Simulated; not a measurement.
# CaO (Fm-3m): Cs_Ca, q = 0, part 2 of 2

Wanted: the geometry of Cs_Ca at charge 0 in CaO (Fm-3m), and the states that it brings. We take a cell of 54 host atoms with 1 Ca taken out and 1 Cs put in.

Plane-wave PAW DFT, r2SCAN; relaxation and single points of a defect supercell.

So far: Starting point; Relaxing the atoms, r2SCAN.

### 3. Single point

Level of this step: plane-wave PAW DFT, r2SCAN; single point of a neutral defect supercell on the structure relaxed with r2SCAN; PAW set soft_1.

Defect states can disperse in a cell of this size, so the energy is taken again at a 2×2×2 shifted mesh, on the relaxed structure. This run also reports how far each state near the gap is spread, and the spin density at the nuclei.

The sampling is now a 2×2×2 shifted mesh.

q0_M1.point/input.yaml reads:

```yaml
crystal:
  checkpoint: "../q0_M1.relax.run"
  host: checkpoint
basis:
  ecutwfc: 500
  xc_grid: 2
hamiltonian:
  xc: r2scan
  pseudopotentials: { kind: paw, paw: { folder: soft_1 } }
kpoints:
  mp_grid: { grid: [2, 2, 2], shift: [0.5, 0.5, 0.5] }
magnetization:
  spin_polarized: true
  initial_magnetization: 1
  spin_locking: { lock_magnetization: hard }
scf:
  occupations: { method: fermi_dirac, width: 0.01 }
  max_iter: 100
output:
  forces: true
  eigenvalues: true
  charged_corrections:
    epsilon: 3.85
    static_epsilon: 16.67
    defect_position: [0.666667, 0.666667, 0.333333]
  eigenstates: { localisation: true }
  populations: true
  efg: {}
checkpoint:
  read: "../q0_M1.relax.run"
  write: "../q0_M1.point.run"
  compress: false
  write_wavefunctions: false
  write_every: 100000
```

Started as:

```sh
dft run input.yaml --threads 4 --pin off --max-ram 15073MiB --backend cpu --events-out ev --progress --plain --runs-dir out
```

Numbers of over 12 decimals in the logs are rounded to 6 here.

The log of the run:

```text
[...]
crystal.checkpoint: the structure is that of <dir>, a `relax` run, at its step 10: its result, under r2scan at a charge of 0 e; 54 atoms read, 0 with a starting moment; crystal.structure_sha256 for this input is
Cs: output.efg is read without spin–orbit coupling, which moves field gradients at and beside such atoms by some per cent and up to a factor of two; PAW files take it under magnetization.noncollinear and magnetization.spin_orbit
[...]
Crystal: 54 atoms, lattice volume = 744.345 Å³
Basis set: ecut = 500 eV, 18883 PW (Γ), exchange–correlation on 150×150×150 points (8 copies of the dense FFT grid, shifted against one another)
Bands: 270, of which v1, the nominal top of the filled ones, is band 216 counted from 1 (215 counted from 0)
Symmetry: 1 space group operations
[...]
k-points: 4 of 8 (time reversal used)
[...]
Stability of the state it starts from, as read at its close in the collinear treatment: not read, because the mixer in use, unlike msr1, does not test its closes by its own steps (another_mixer); its run was given moments
Starting moments: Σ|m| = 1 μB on 54 of 54 sites; this step starts from the density that it was given
[...]
SCF iter  24: F=-68497.096065 eV  HF=-68497.096065 eV  |F-HF|=3.00e-9  |Δ(HF+E_count)|=  1.16e-10  Δρ=5.34e-7 (↑1.67e-7 ↓5.34e-7)  dr2=3.72e-9  dr2_τ=4.24e-11  dr2_m=4.05e-10  M=1.000 μB ∫|m|=1.166 μB  ethr=3.99e-12  ⟨swp⟩=3.0  Hψ=3728  notcnv=0
SCF 1 converged in 24 iterations: F = -68497.096065 eV  dr2 = 3.72e-9
[...]
this state was not tested for a lower state beside it, because the mixer in use, unlike msr1, does not test its closes by its own steps (another_mixer; see scf.mixing.algorithm and scf.lower_state_search)
SCF converged after 24 iterations
Magnetization: 1.0000 μB (216.0000 up, 215.0000 down)
Absolute magnetization: 1.1667 μB (∫|ρ↑−ρ↓|, with the PAW one-centre terms)
[...]
Per-site moments (μB) at R_I (Å): [(0.00359095, 0.912772), (0.0032897, 0.978889), (-6.430605202678607e-5, 0.986962), [... 51 left out ...]
Free energy (F): -68497.096065 eV
[...]
Internal energy: -68497.083118 eV  (E = F + TS)
E sigma→0 (E₀):  -68497.089591 eV
Entropy (-TS):   -0.012947 eV (-0.240 meV/atom)
Fermi energy:    8.048374 (↑ 9.834377, ↓ 8.048374) eV
[...]
--- Forces (eV/Å), atoms counted from 1 ---
  atom   1  Ca    -0.01293214    -0.01272652    -0.01347467
  atom   2  O      0.00646192     0.00675572     0.00346333
  [... 18 atoms left out ...]
  atom  21  Ca    -0.00543798     0.00306128    -0.00027590
  [... 6 atoms left out ...]
  atom  28  O     -0.05371691    -0.05366936    -0.02027687
  [... 3 atoms left out ...]
  atom  32  O      0.05280608    -0.00196774    -0.05272132
  [... 1 atom left out ...]
  atom  34  O      0.00016291    -0.05440474     0.05311950
  [... 4 atoms left out ...]
  atom  39  Ca    -0.00424981     0.00049901     0.01312277
  [... 4 atoms left out ...]
  atom  44  O     -0.00195788     0.05315246    -0.05238956
  [... 1 atom left out ...]
  atom  46  O     -0.05485318     0.00035058     0.05404216
  [... 3 atoms left out ...]
  atom  50  O      0.05155999     0.05244876     0.02056152
  atom  51  Cs    -0.00111588     0.00002736    -0.00107396
  [... 1 atom left out ...]
  atom  53  Ca    -0.00118137    -0.00003729     0.00067220
  [... 1 atom left out ...]
  max |Σ_I F_I| component: 5.48e-2 eV/Å
--- PAW observables at the nuclei: V_zz in 10²¹ V/m², potentials from the cell's mean, atoms counted from 1 ---
  [... 40 lines on atoms farther from the defect left out ...]
  atom  21  Ca V_zz =    +1.498338   η = 0.4725   by run symmetry: allowed
            electrostatic potential = -2216.993113 V   contact ρ = 41613.964205 e/Å³   contact ρ_s (e/Å³): all electrons -0.025326, valence -0.026548
  [... 12 lines on atoms farther from the defect left out ...]
  atom  28  O  V_zz =    +1.315192   η = 0.0251   by run symmetry: allowed
[...]
atom  32  O  V_zz =    -0.469706   η = 0.7656   by run symmetry: allowed
[...]
atom  34  O  V_zz =    -0.467450   η = 0.7873   by run symmetry: allowed
[...]
atom  39  Ca V_zz =    +1.510062   η = 0.3400   by run symmetry: allowed
[...]
atom  44  O  V_zz =    -0.465828   η = 0.7819   by run symmetry: allowed
[...]
atom  46  O  V_zz =    -0.470738   η = 0.7719   by run symmetry: allowed
[...]
atom  50  O  V_zz =    +1.309085   η = 0.0244   by run symmetry: allowed
[...]
atom  51  Cs V_zz =   +14.170364   η = 0.2794   by run symmetry: allowed
[...]
atom  53  Ca V_zz =    +1.409778   η = 0.9423   by run symmetry: allowed
[...]
--- Band table (eV; the first three rows and the last of 8) ---
[...]
[... further k-points left out ...]
--- Löwdin populations: 54 sites ---
  site symbol       q [e]    m [muB]
     0     Ca      8.3289     0.0004
     1      O      7.3655     0.0034
  [... 18 atoms left out ...]
    20     Ca      8.3354    -0.0013
  [... 6 atoms left out ...]
    27      O      7.2856     0.1779
  [... 3 atoms left out ...]
    31      O      7.3105     0.1327
  [... 1 atom left out ...]
    33      O      7.3102     0.1332
  [... 4 atoms left out ...]
    38     Ca      8.3350    -0.0014
  [... 4 atoms left out ...]
    43      O      7.3104     0.1328
  [... 1 atom left out ...]
    45      O      7.3104     0.1329
  [... 3 atoms left out ...]
    49      O      7.2858     0.1776
    50     Cs      7.9647     0.0960
  [... 1 atom left out ...]
    52     Ca      8.3346    -0.0013
  [... 1 atom left out ...]
  spilling = 0.018206 (of n_electrons = 431.000000)
```

Elapsed: 5.2 min, on 4 threads of Arm Neoverse V2, shared host; peak memory 5.4 GiB; 20 min of CPU time.

The column dr2 measures how far the density is from self-consistency, as an energy; F and HF (Harris–Foulkes) agree once it is small.

Under r2SCAN at a 2×2×2 shifted mesh the largest force component on this structure is 0.05 eV/Å.

States next to the filling edge at the first k-point, on the run's own zero (eigenstates.tsv). The participation number counts the atoms that a state is spread over, of 54; bands count from 0.

```csv
spin,band,energy (eV),occupation,participation,largest share on,share
down,210,7.385,1.00,29.8,O36,0.05
down,211,7.513,1.00,29.4,O54,0.04
down,212,7.516,1.00,28.8,O26,0.04
down,213,7.992,1.00,8.8,O28,0.17
down,214,8.028,0.89,6.7,O34,0.18
down,215,8.056,0.31,8.1,O28,0.20
down,216,12.212,0.00,44.6,Cs51,0.04
down,217,12.320,0.00,45.5,Cs51,0.04
down,218,12.327,0.00,45.6,Cs51,0.04
down,219,12.751,0.00,43.8,Cs51,0.04
down,220,12.753,0.00,44.1,Cs51,0.04
up,210,7.353,1.00,28.6,O36,0.05
up,211,7.460,1.00,7.8,O28,0.24
up,212,7.483,1.00,28.5,O54,0.05
up,213,7.492,1.00,25.5,O28,0.09
up,214,7.607,1.00,8.3,O34,0.17
up,215,7.625,1.00,7.5,O32,0.18
up,216,12.210,0.00,44.6,Cs51,0.04
up,217,12.319,0.00,45.4,Cs51,0.04
up,218,12.324,0.00,45.6,Cs51,0.04
up,219,12.750,0.00,43.8,Cs51,0.04
up,220,12.750,0.00,44.0,Cs51,0.04
```

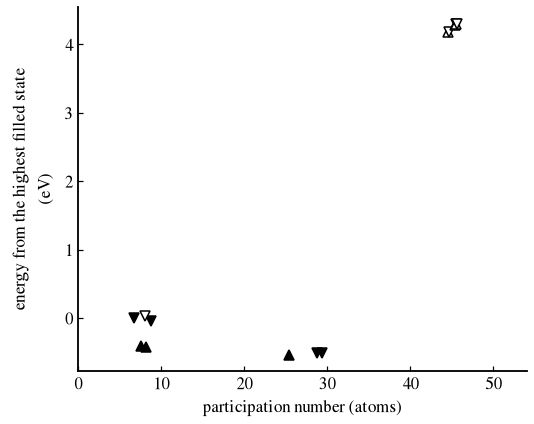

States next to the filling edge at the first k-point: energy against spread. Filled marks are occupied, open marks empty; triangles up and down are the spins.

Löwdin populations of the atoms near the centre, and their excess over far atoms of the same element, which can also hold differences between inequivalent host sites (the log counts sites from 0):

```csv
atom,distance from the centre (Å),electrons,excess
Cs51,0.01,7.965,-
O28,2.62,7.286,-0.080
O50,2.62,7.286,-0.080
O34,2.63,7.310,-0.055
O46,2.63,7.310,-0.055
O32,2.64,7.310,-0.055
O44,2.64,7.310,-0.055
Ca39,3.41,8.335,0.002
```

The largest moments in the atoms' spheres: O28 0.16, O50 0.16, O34 0.12, O46 0.12, O44 0.12, O32 0.12 μB.

Contact couplings A = (2/3) μ0 ge μB gN μN ρs / (2S h), for each element's most abundant magnetic isotope:

```csv
atom,isotope,distance from the centre (Å),contact spin density (e/Å³),A (MHz)
O50,17O,2.62,0.199,-17.9
O28,17O,2.62,0.199,-17.9
O34,17O,2.63,0.142,-12.8
O46,17O,2.63,0.142,-12.7
O44,17O,2.64,0.142,-12.7
O32,17O,2.64,0.142,-12.7
Cs51,133Cs,0.01,-0.111,-9.7
O6,17O,7.18,0.0325,-2.9
Ca29,43Ca,4.83,0.0481,-2.1
Ca1,43Ca,4.84,0.0479,-2.1
```

From the caveats of place-levels on the r2SCAN run of this state at a 2×2×2 shifted mesh, each cut to its opening words:

- charge 0 (1 μB): its alignment with the host at atomic sites is doubtful: the cell is too small to show whether the defect's potential has decayed: take a larger one
- charge 0 (1 μB): flagged: stability check not made

### 4. What came out

| Property | Result |
| --- | --- |
| charge | 0 |
| total moment | 1.00 μB, locked in the input |
| energy gained in the first finished relaxation of this state as set up | 2.42 eV, from the randomly displaced start |
| largest displacement from the ideal sites | 0.24 Å |
| neighbours of Cs51 | O 2.62, O 2.62, O 2.63, O 2.63, O 2.63, O 2.63 Å |
| move of Cs51 off its site | 0.00 Å |
| states at the filling edge | filled in part |
| largest moment in an atom's sphere | 0.16 μB on O28; 1 other comes within a tenth of that |

**Reading.** At charge 0 the cell relaxes by 2.42 eV from its start (a figure that depends in part on that start) in its first finished relaxation; after the last one (r2SCAN) atoms stand up to 0.24 Å from the ideal sites. place-levels (r2SCAN) holds charge 0 at 1 μB, and puts (+1/0) at 0.23 eV and (0/−1) at 0.61 eV above the valence top, with a gap of 4.20 eV. The energy fell by 2.419 eV from the randomly displaced start; against the sites as typed, O34 ends farthest off, by 0.24 Å, once the mean shift is taken out. Under r2SCAN at a 2×2×2 shifted mesh, some levels at the filling edge are filled in part, under a smearing of 0.01 eV. What this leaves open: r2SCAN makes the gap too small and tends to spread out bound carriers; spin–orbit coupling, which can matter with heavy atoms, is left out.

[Logs are printed without paths, hosts, clocks, repeated set-up lines and the standing remarks that a program may print on its own settings, such as how far it seeks lower states.]

[Hosts, paths, dates, database ids (printed as entryN), source tags and the programs' standing remarks are cut or masked in the printed files.]

[A defect's name tells the site on which it was built; relaxed atoms can leave that site.]

[For some hosts the program warned that the k-mesh of the response run may be too coarse for force constants and the static dielectric constant; such warnings are not shown here.]
